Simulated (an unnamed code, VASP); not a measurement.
# Al2O3 (Corundum) in two plane-wave programs

One calculation is typed for both programs; each brings its own data sets. How far apart do they land? Valence electrons are named where the data sets of a main pair hold unlike numbers.

Method: plane waves, with VASP 6.6.1 beside it; band structure at LDA, band structure at PBE and band structure at r2SCAN, in the unnamed code.

## Step 1: The starting structure

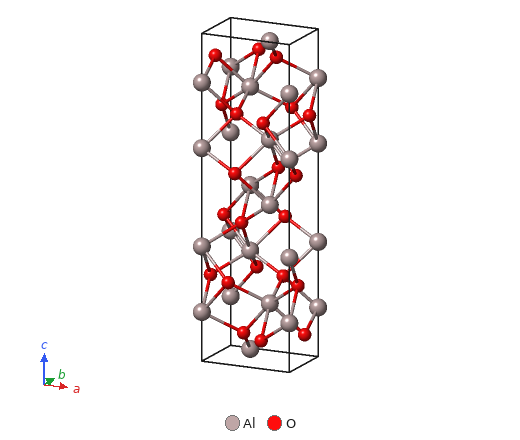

The starting structure, seen slightly off an axis (aluminium light grey, oxygen red). This picture shows the conventional cell, with its axes. Some periodic images of atoms are drawn too.

## Step 2: VASP: band structure, LDA

Levels along a path test the potential and the projectors away from the mesh points.

Lines of VASP's logs that name or quote its potential files are left out.

Input file INCAR:

```
SYSTEM = Al2O3
PREC = Accurate
ENCUT = 460
EDIFF = 1E-06
NELM = 100
ISMEAR = 0
SIGMA = 0.03
LREAL = .FALSE.
ALGO = Normal
GGA = CA
NBANDS = 48
LORBIT = 11
LWAVE = .FALSE.
LCHARG = .FALSE.
KPAR = 8
```

Input file POSCAR:

```
Al2O3
1.0
    2.3794853470      1.3737965056      4.3321625829
   -2.3794853470      1.3737965056      4.3321625829
    0.0000000000     -2.7475930112      4.3321625829
Al O
4 6
Direct
    0.1500000000      0.1500000000      0.1500000000
    0.3500000000      0.3500000000      0.3500000000
    0.8500000000      0.8500000000      0.8500000000
    0.6500000000      0.6500000000      0.6500000000
    0.9500000000      0.2500000000      0.5500000000
    0.5500000000      0.9500000000      0.2500000000
    0.2500000000      0.5500000000      0.9500000000
    0.0500000000      0.7500000000      0.4500000000
    0.4500000000      0.0500000000      0.7500000000
    0.7500000000      0.4500000000      0.0500000000
```

Input file KPOINTS:

```
Automatic mesh
0
Gamma
6 6 6
0 0 0
```

Input file KPOINTS_OPT:

```
Line mode
8
Line-mode
Reciprocal
  0.00000000   0.00000000   0.00000000 GAMMA
  0.50000000   0.00000000   0.00000000 L

  0.50000000   0.00000000   0.00000000 L
  0.50000000   0.23370822  -0.23370822 B1

  0.76629178   0.50000000   0.23370822 B
  0.50000000   0.50000000   0.50000000 Z

  0.50000000   0.50000000   0.50000000 Z
  0.00000000   0.00000000   0.00000000 GAMMA

  0.00000000   0.00000000   0.00000000 GAMMA
  0.36685411   0.00000000  -0.36685411 X

  0.63314589   0.36685411   0.00000000 Q
  0.50000000   0.50000000   0.00000000 F

  0.50000000   0.50000000   0.00000000 F
  0.63314589   0.63314589   0.23370822 P1

  0.63314589   0.63314589   0.23370822 P1
  0.50000000   0.50000000   0.50000000 Z

  0.50000000   0.00000000   0.00000000 L
  0.76629178   0.36685411   0.36685411 P
```

PAW data sets: Al and O (LDA family, release 64).

Launch:

```console
$ mpirun -np 8 vasp_std
```

Numbers of over 12 decimals in the logs are rounded to 6 here.

What it wrote:

```text
[banner, memory and clock lines left out]
running    8 mpi-ranks, on    1 nodes
 distrk:  each k-point on    1 cores,    8 groups
 distr:  one band on    1 cores,    1 groups

 POSCAR found type information on POSCAR AlO
 POSCAR found :  2 types and      10 ions
|                                                                             |
|           W    W    AA    RRRRR   N    N  II  N    N   GGGG   !!!           |
|           W    W   A  A   R    R  NN   N  II  NN   N  G    G  !!!           |
|           W    W  A    A  R    R  N N  N  II  N N  N  G       !!!           |
|           W WW W  AAAAAA  RRRRR   N  N N  II  N  N N  G  GGG   !            |
|           WW  WW  A    A  R   R   N   NN  II  N   NN  G    G                |
|           W    W  A    A  R    R  N    N  II  N    N   GGGG   !!!           |
|                                                                             |
|     For optimal performance we recommend to set                             |
|       NCORE = 2 up to number-of-cores-per-socket                            |
|     NCORE specifies how many cores store one orbital (NPAR=cpu/NCORE).      |
|     This setting can greatly improve the performance of VASP for DFT.       |
|     The default, NCORE=1 might be grossly inefficient on modern             |
|     multi-core architectures or massively parallel machines. Do your        |
|     Unfortunately you need to use the default for GW and RPA                |
|     calculations (for HF NCORE is supported but not extensively tested      |
|     yet).                                                                   |
|                                                                             |

 LDA part: xc-table for (Slater(with rela. corr.)+CA(PZ))
 , standard interpolation
 POSCAR, INCAR and KPOINTS ok, starting setup
 FFT: planning ... GRIDC
 FFT: planning ... GRID_SOFT
 FFT: planning ... GRID
 WAVECAR not read
 entering main loop
       N       E                     dE             d eps       ncg     rms          rms(c)
DAV:   1     0.156107615176E+03    0.15611E+03   -0.22275E+04  3072   0.864E+02
DAV:   2    -0.818800609304E+02   -0.23799E+03   -0.22980E+03  3720   0.223E+02
DAV:   3    -0.914094729912E+02   -0.95294E+01   -0.94772E+01  3736   0.409E+01
DAV:   4    -0.914637382548E+02   -0.54265E-01   -0.54260E-01  3472   0.355E+00
DAV:   5    -0.914642226317E+02   -0.48438E-03   -0.48437E-03  3712   0.320E-01    0.175E+01
DAV:   6    -0.832411676298E+02    0.82231E+01   -0.16501E+01  3272   0.204E+01    0.612E+00
DAV:   7    -0.831212277388E+02    0.11994E+00   -0.58256E-01  3536   0.339E+00    0.324E+00
DAV:   8    -0.830330561818E+02    0.88172E-01   -0.71332E-02  3528   0.156E+00    0.661E-01
DAV:   9    -0.830284435795E+02    0.46126E-02   -0.52664E-03  3904   0.369E-01    0.276E-01
DAV:  10    -0.830285344331E+02   -0.90854E-04   -0.44802E-04  3408   0.101E-01    0.809E-02
DAV:  11    -0.830285222995E+02    0.12134E-04   -0.85758E-05  3560   0.484E-02    0.276E-02
DAV:  12    -0.830285220159E+02    0.28356E-06   -0.38885E-06  3528   0.111E-02
   1 F= -.83028522E+02 E0= -.83028522E+02  d E =-.384592E-23
 Start KPOINTS_OPT (optional k-point list driver)
k-point batch [1-32\72]
       N       E                     dE             ncg
DAV:   1     0.672700278224E+04   -0.22187E+05     3072
DAV:   2    -0.459149784717E+03   -0.71862E+04     3704
DAV:   3    -0.763909967326E+03   -0.30476E+03     3800
DAV:   4    -0.765793842706E+03   -0.18839E+01     3560
DAV:   5    -0.765813600366E+03   -0.19758E-01     3704
DAV:   6    -0.765813952972E+03   -0.35261E-03     3608
DAV:   7    -0.765813960333E+03   -0.73616E-05     3352
DAV:   8    -0.765813960611E+03   -0.27786E-06     2600
[...]
k-point batch [65-72\72]
       N       E                     dE             ncg
DAV:   1     0.322868582843E+05   -0.82602E+04      768
DAV:   2     0.304483214899E+05   -0.18385E+04      944
DAV:   3     0.303688105500E+05   -0.79511E+02      920
DAV:   4     0.303683269454E+05   -0.48360E+00      896
DAV:   5     0.303683219737E+05   -0.49717E-02      920
DAV:   6     0.303683218851E+05   -0.88639E-04      912
DAV:   7     0.303683218833E+05   -0.18373E-05      824
DAV:   8     0.303683218832E+05   -0.75041E-07      616
```

Parts of OUTCAR (step 2):

```text
ion  position               nearest neighbor table
   1  0.150  0.150  0.150-   8 1.88   9 1.88  10 1.88   7 1.93   5 1.93   6 1.93   2 2.60   3 2.78
                             3 2.78   3 2.78   2 3.25   2 3.25   2 3.25
   2  0.350  0.350  0.350-  10 1.88   9 1.88   8 1.88   7 1.93   5 1.93   6 1.93   1 2.60   4 2.78
                             4 2.78   4 2.78   1 3.25   1 3.25   1 3.25
   3  0.850  0.850  0.850-   5 1.88   6 1.88   7 1.88   8 1.93  10 1.93   9 1.93   4 2.60   1 2.78
                             1 2.78   1 2.78   4 3.25   4 3.25   4 3.25
   4  0.650  0.650  0.650-   7 1.88   6 1.88   5 1.88   8 1.93  10 1.93   9 1.93   3 2.60   2 2.78
                             2 2.78   2 2.78   3 3.25   3 3.25   3 3.25
   5  0.950  0.250  0.550-   3 1.88   4 1.88   1 1.93   2 1.93
   6  0.550  0.950  0.250-   3 1.88   4 1.88   1 1.93   2 1.93
   7  0.250  0.550  0.950-   4 1.88   3 1.88   1 1.93   2 1.93
   8  0.050  0.750  0.450-   1 1.88   2 1.88   3 1.93   4 1.93
   9  0.450  0.050  0.750-   1 1.88   2 1.88   3 1.93   4 1.93
  10  0.750  0.450  0.050-   2 1.88   1 1.88   3 1.93   4 1.93

  LATTYP: Found a trigonal (rhomboedric) cell.
 ALAT       =     5.1300000000
 COS(alpha) =     0.5697099190

 Subroutine GETGRP returns: Found 12 space group operations
 (whereof  6 operations were pure point group operations)

The static configuration has the point symmetry S_6 .
 The point group associated with its full space group is D_3d.

 Found     32 irreducible k-points:

   k-points           NKPTS =     32   k-points in BZ     NKDIM =     32   number of bands    NBANDS=     48

   dimension x,y,z NGX =    36 NGY =   36 NGZ =   36
   dimension x,y,z NGXF=    72 NGYF=   72 NGZF=   72

   ENCUT  =  460.0 eV  33.81 Ry    5.81 a.u.   8.97  8.97  8.97*2*pi/ulx,y,z

   NELECT =      48.0000    total number of electrons

 k-points in reciprocal lattice and weights: Automatic mesh
   0.00000000  0.00000000  0.00000000       0.005
   0.16666667 -0.00000000 -0.00000000       0.028
   0.33333333  0.00000000  0.00000000       0.028
   0.50000000  0.00000000  0.00000000       0.014
   0.16666667  0.16666667 -0.00000000       0.028
   0.33333333  0.16666667  0.00000000       0.056
   0.50000000  0.16666667  0.00000000       0.056
  -0.33333333  0.16666667  0.00000000       0.056
  -0.16666667  0.16666667  0.00000000       0.028
[...]
-0.33333333  0.50000000  0.33333333       0.028
   0.50000000  0.50000000  0.50000000       0.005

 average (electrostatic) potential at core
       1 -69.7000       2 -69.7000       3 -69.7000       4 -69.7000       5 -68.2395
       6 -68.2395       7 -68.2395       8 -68.2395       9 -68.2395      10 -68.2395

 E-fermi :   5.9939

 k-point     1 :       0.0000    0.0000    0.0000
  band No.  band energies     occupation
    ...
     20       5.2822      2.00000
     21       5.2822      2.00000
     22       5.6689      2.00000
     23       5.7923      2.00000
     24       5.7923      2.00000
     25      12.0043      0.00000
     26      14.5884      0.00000
     27      16.4507      0.00000
     28      17.0583      0.00000
     29      17.1906      0.00000
    ...

 k-point     2 :       0.1667   -0.0000   -0.0000
  band No.  band energies     occupation
    ...
     20       4.9370      2.00000
     21       5.0427      2.00000
     22       5.4123      2.00000
     23       5.6703      2.00000
     24       5.7483      2.00000
     25      12.6150      0.00000
     26      15.0759      0.00000
     27      16.0308      0.00000
     28      16.6047      0.00000
     29      16.9367      0.00000
    ...

 k-point     3 :       0.3333    0.0000    0.0000
  band No.  band energies     occupation
    ...
     20       4.5026      2.00000
     21       4.8710      2.00000
     22       5.2346      2.00000
     23       5.5545      2.00000
     24       5.5801      2.00000
     25      13.8697      0.00000
     26      15.5179      0.00000
     27      15.6247      0.00000
     28      16.0481      0.00000
     29      16.5181      0.00000
    ...

  Total       -2.3521792     -2.3521792     -2.1291026      0.0000000      0.0000000      0.0000000
  in kB      -44.3526481    -44.3526481    -40.1463191      0.0000000      0.0000000      0.0000000
  external PRESSURE =     -42.9505384 kB  Pullay stress =       0.0000000 kB

  energy-cutoff  :      460.00
  volume of cell :       84.97
      direct lattice vectors                 reciprocal lattice vectors
     2.379485347  1.373796506  4.332162583     0.210129472  0.121318307  0.076943865
    -2.379485347  1.373796506  4.332162583    -0.210129472  0.121318307  0.076943865
     0.000000000 -2.747593011  4.332162583     0.000000000 -0.242636615  0.076943865

 POSITION                                       TOTAL-FORCE (eV/Angst)
 -----------------------------------------------------------------------------------
      0.00000      0.00000      1.94947         0.000000     -0.000000     -0.584745
      0.00000      0.00000      4.54877         0.000000      0.000000      0.584745
      0.00000      0.00000     11.04701         0.000000      0.000000      0.584745
      0.00000      0.00000      8.44772         0.000000     -0.000000     -0.584745
      1.66564      0.13738      7.58128        -0.358544     -0.621017     -0.000000
     -0.95179      1.37380      7.58128         0.717089      0.000000     -0.000000
     -0.71385     -1.51118      7.58128        -0.358544      0.621017     -0.000000
     -1.66564     -0.13738      5.41520         0.358544      0.621017     -0.000000
      0.95179     -1.37380      5.41520        -0.717089      0.000000     -0.000000
      0.71385      1.51118      5.41520         0.358544     -0.621017     -0.000000
 -----------------------------------------------------------------------------------
    total drift:                                0.000000      0.000000      0.000000

  FREE ENERGIE OF THE ION-ELECTRON SYSTEM (eV)
  ---------------------------------------------------
  free  energy   TOTEN  =       -83.0285220159 eV

  energy  without entropy=      -83.0285220159  energy(sigma->0) =      -83.02852202

 total charge
# of ion       s       p       d       tot
------------------------------------------
    1        0.318   0.415   0.000   0.733
    2        0.318   0.415   0.000   0.733
    3        0.318   0.415   0.000   0.733
    4        0.318   0.415   0.000   0.733
    5        1.543   3.628   0.000   5.171
    6        1.543   3.628   0.000   5.171
    7        1.543   3.628   0.000   5.171
    8        1.543   3.628   0.000   5.171
    9        1.543   3.628   0.000   5.171
   10        1.543   3.628   0.000   5.171
--------------------------------------------------
tot         10.530  23.427   0.000  33.957

[... 3 further parts left out ...]
```

The run ends at a pressure of -4.30 GPa, with forces up to 0.72 eV/Å.

## Step 3: unnamed code: band structure, LDA

The unnamed code runs on its default PAW (the set named soft_2) files.

The same cell, functional (in two slightly different forms), mesh and smearing now go to the unnamed code, which takes its cutoff from its data sets.

Input file input.yaml:

```yaml
crystal:
  lattice:
    - [2.379485347, 1.3737965056, 4.3321625829]
    - [-2.379485347, 1.3737965056, 4.3321625829]
    - [0.0, -2.7475930112, 4.3321625829]
  atoms:
    - { symbol: Al, position: [0.15, 0.15, 0.15] }
    - { symbol: Al, position: [0.35, 0.35, 0.35] }
    - { symbol: Al, position: [0.85, 0.85, 0.85] }
    - { symbol: Al, position: [0.65, 0.65, 0.65] }
    - { symbol: O, position: [0.95, 0.25, 0.55] }
    - { symbol: O, position: [0.55, 0.95, 0.25] }
    - { symbol: O, position: [0.25, 0.55, 0.95] }
    - { symbol: O, position: [0.05, 0.75, 0.45] }
    - { symbol: O, position: [0.45, 0.05, 0.75] }
    - { symbol: O, position: [0.75, 0.45, 0.05] }
hamiltonian:
  xc: lda
  pseudopotentials: { kind: paw }
kpoints:
  mp_grid: { grid: [6, 6, 6] }
  band_path:
    path:
      - [0.0, 0.0, 0.0]
      - [0.14286, 0.0, 0.0]
      - [0.28571, 0.0, 0.0]
      - [0.5, 0.0, 0.0]
      - [0.5, 0.03339, -0.03339]
      - [0.5, 0.13355, -0.13355]
      - [0.5, 0.20032, -0.20032]
      - [0.72825, 0.5, 0.27175]
      - [0.65217, 0.5, 0.34783]
      - [0.53804, 0.5, 0.46196]
      - [0.5, 0.5, 0.5]
      - [0.35714, 0.35714, 0.35714]
      - [0.14286, 0.14286, 0.14286]
      - [0.0, 0.0, 0.0]
      - [0.10482, 0.0, -0.10482]
      - [0.20963, 0.0, -0.20963]
      - [0.36685, 0.0, -0.36685]
      - [0.61413, 0.38587, 0.0]
      - [0.55706, 0.44294, 0.0]
      - [0.51902, 0.48098, 0.0]
      - [0.5, 0.5, 0.0]
      - [0.55706, 0.55706, 0.10016]
      - [0.5951, 0.5951, 0.16693]
      - [0.63315, 0.63315, 0.23371]
      - [0.5951, 0.5951, 0.30979]
      - [0.53804, 0.53804, 0.42392]
      - [0.5, 0.5, 0.5]
      - [0.57608, 0.10482, 0.10482]
      - [0.65217, 0.20963, 0.20963]
      - [0.76629, 0.36685, 0.36685]
    npoints: 1
scf:
  occupations: { method: gaussian, width: 0.03 }
  n_extra_bands: 11
output:
  forces: true
  stress: true
  eigenvalues: true
```

Launch:

```console
$ dft run input.yaml --threads 4 --pin off --max-ram 9216MiB --backend cpu --events-out ev --progress --plain --runs-dir out
```

What it wrote:

```text
scf.n_extra_bands = 11 over 24 filled bands (N_el = 48.0): the run solves 35 bands
Engine: dft, x86_64-unknown-linux-gnu
Pseudopotentials: kind: paw
Pseudopotential: Al, paw, valence charge 3, recommended cutoff 420 eV (normal), Al.paw
Pseudopotential: O, paw, valence charge 6, recommended cutoff 420 eV (normal), O.paw
Functional definition: SPW92
  exchange = slater_x
  correlation = pw_c
Crystal: 10 atoms, lattice volume = 84.969 Å³
Basis set: ecut = 420 eV, 1653 PW (Γ)
Bands: 35, of which v1, the nominal top of the filled ones, is band 24 counted from 1 (23 counted from 0)
Symmetry: 12 space group operations
Space group: R-3c (ITA 167), of the structure as read, at distance tolerance 4.4e-5 Å
k-points: 32 of 216
Non-local potential: Al, projectors of the file, l = 0: 2, l = 1: 2, l = 2: 1
Non-local potential: O, projectors of the file, l = 0: 2, l = 1: 2, l = 2: 1
PAW form: soft (Blöchl's): semilocal exchange-correlation on the pseudo side does not see the compensation charge
PAW frozen core: Al, regenerated for the run's functional, and the local potential with it (the file was generated under x = pbe(κ = 0.804, μ = 0.219515), c = pbe(β = 0.066725))
PAW frozen core: O, regenerated for the run's functional, and the local potential with it (the file was generated under x = pbe(κ = 0.804, μ = 0.219515), c = pbe(β = 0.066725))
PAW one-centre angular grid: Al, 110 points (default); XC on 64 Gauss nodes
PAW one-centre angular grid: O, 110 points (default); XC on 64 Gauss nodes
Initial density: superposition of atomic densities (neutral atoms: chi_scale 0, normalization atom), corrected by the library's trained network
Initial wavefunctions: pseudopotential atomic-orbital guess
Functional: x = slater, c = lda
SCF iter   1: F=—  HF=-5399.812375 eV  |F-HF|=—  |Δ(HF+E_count)|=         —  Δρ=1.73e-2  dr2=2.20e-1  ethr=1.77e-3  ⟨swp⟩=7.4  Hψ=5933  notcnv=0  defer=28
preconditioner: auto → Resta (q_TF=auto, 2.481 Å⁻¹)  ε∞=3.6  [insulator: Δε(μ)=6.055 eV  Ē_g=17.464 eV  σ=0.030 eV  W_gap=1.00  n_scr=20 (ndim 8)  ℏωp=27.9 eV  f_vac=0.000  D(μ)=0.00/eV (n_scr^D=0)  ε∞_Penn≈3.6]
SCF iter   2: F=—  HF=-5399.745864 eV  |F-HF|=—  |Δ(HF+E_count)|=   6.65e-2  Δρ=4.01e-3  dr2=5.24e-3  ethr=4.59e-4  ⟨swp⟩=2.7  Hψ=2197  notcnv=0  defer=152
SCF iter   3: F=—  HF=-5399.744355 eV  |F-HF|=—  |Δ(HF+E_count)|=   1.51e-3  Δρ=1.96e-3  dr2=1.64e-3  ethr=1.09e-5  ⟨swp⟩=1.3  Hψ=1048  notcnv=0  defer=152
SCF iter   4: F=—  HF=-5399.743739 eV  |F-HF|=—  |Δ(HF+E_count)|=   6.16e-4  Δρ=1.25e-4  dr2=8.06e-6  ethr=3.42e-6  ⟨swp⟩=2.0  Hψ=1550  notcnv=0  defer=152
SCF iter   5: F=—  HF=-5399.743737 eV  |F-HF|=—  |Δ(HF+E_count)|=   1.57e-6  Δρ=1.81e-5  dr2=1.96e-7  ethr=1.68e-8  ⟨swp⟩=2.0  Hψ=1633  notcnv=0  defer=152
SCF iter   6: F=-5399.743737 eV  HF=-5399.743737 eV  |F-HF|=1.28e-9  |Δ(HF+E_count)|=   1.11e-8  Δρ=2.09e-6  dr2=3.57e-9  ethr=2.08e-10  ⟨swp⟩=11.0  Hψ=5494  notcnv=0
SCF 1 converged in 6 iterations: F = -5399.743737 eV  dr2 = 3.57e-9
  greatest PAW one-centre occupation: 0.854 electrons in one spin orbital (limit 2), on the O atom at site 9 (counted from 0), in its partial waves of l = 0
NSCF: frozen V_eff on 30 k-points
SCF converged after 6 iterations
Free energy (F): -5399.743737 eV
Harris-Foulkes:  -5399.743737 eV  (|F-HF|=1.28e-9)
Internal energy: -5399.743737 eV  (E = F + TS)
E sigma→0 (E₀):  -5399.743737 eV
Fermi energy:    10.462819 eV
--- Per-component energies (eV) ---
  E_band       = 51.592050
  E_kinetic    = 1177.156714
  E_local      = -1995.719620  (includes V_loc(G=0)·N_el)
  E_nonlocal   = 338.524236
  E_hartree    = 732.816796
  E_xc         = -604.264273
  E_vxc        = -692.260022  (∫ρ·V_xc dr)
  E_paw        = -2660.348841  (= ΣΔE_a)
  E_vpaw       = -241.758713  (= ΣTr[D̂ρ^β])
  E_aug_tail   = 0.015429  (compensation charges beyond the density's cutoff)
  E_ewald      = -2388.728572
  E_core_change = 0.804395  (= ΣΔE_core)
  E_smearing   = -0.000000  (= −TS)
  E_closure    = -0.000000  (closes the sum)
  Σ components = -5399.743737   (vs F -5399.743737, Δ=0.00e0)
--- Forces (eV/Å), atoms counted from 1 ---
  atom   1  Al     0.00000000    -0.00000000    -0.56836345
  atom   2  Al     0.00000000     0.00000000     0.56836345
  atom   3  Al    -0.00000000     0.00000000     0.56836345
  atom   4  Al    -0.00000000    -0.00000000    -0.56836345
  atom   5  O     -0.35168295    -0.60913274    -0.00000000
  atom   6  O      0.70336590     0.00000000     0.00000000
  atom   7  O     -0.35168295     0.60913274     0.00000000
  atom   8  O      0.35168295     0.60913274     0.00000000
  atom   9  O     -0.70336590     0.00000000    -0.00000000
  atom  10  O      0.35168295    -0.60913274    -0.00000000
  max |Σ_I F_I| component: 2.21e-16 eV/Å
--- Stress (GPa, compression-positive) ---
       -4.362236      -0.000000      -0.000000
       -0.000000      -4.362236      -0.000000
       -0.000000      -0.000000      -3.911648
  P = ⅓ Tr σ = -4.2120 GPa (-42.120 kbar)
--- Band table (eV; the first three rows and the last of 32) ---
  k-point 0: bands = [... 20 lower, 6.8496, 7.2372, 7.3606, 7.3606, 13.5649, 16.1795, 18.0335, 18.6282, ... 7 higher]
  k-point 1: bands = [... 20 lower, 6.6118, 6.9799, 7.2381, 7.3166, 14.1757, 16.6632, 17.6156, 18.1789, ... 7 higher]
  k-point 2: bands = [... 20 lower, 6.4409, 6.8026, 7.1219, 7.1482, 15.4309, 17.1038, 17.2057, 17.6197, ... 7 higher]
  k-point 31: bands = [... 20 lower, 7.0416, 7.0416, 7.0416, 7.0416, 15.8812, 15.8812, 18.4856, 18.4856, ... 7 higher]
```

Wall time 1.7 s (4 threads of Intel Xeon Platinum 8488C (Sapphire Rapids), shared host); peak memory 0.45 GiB.

(Part 1 of 3 ends here.)

[Lines on the potential files, build, host, timing and source positions are cut from VASP's logs without a mark.]

[Logs are printed without paths, hosts, clocks, repeated set-up lines and the standing remarks that a program may print on its own settings, such as how far it seeks lower states.]

[Hosts, paths, dates, database ids (printed as entryN), source tags and the programs' standing remarks are cut or masked in the printed files.]
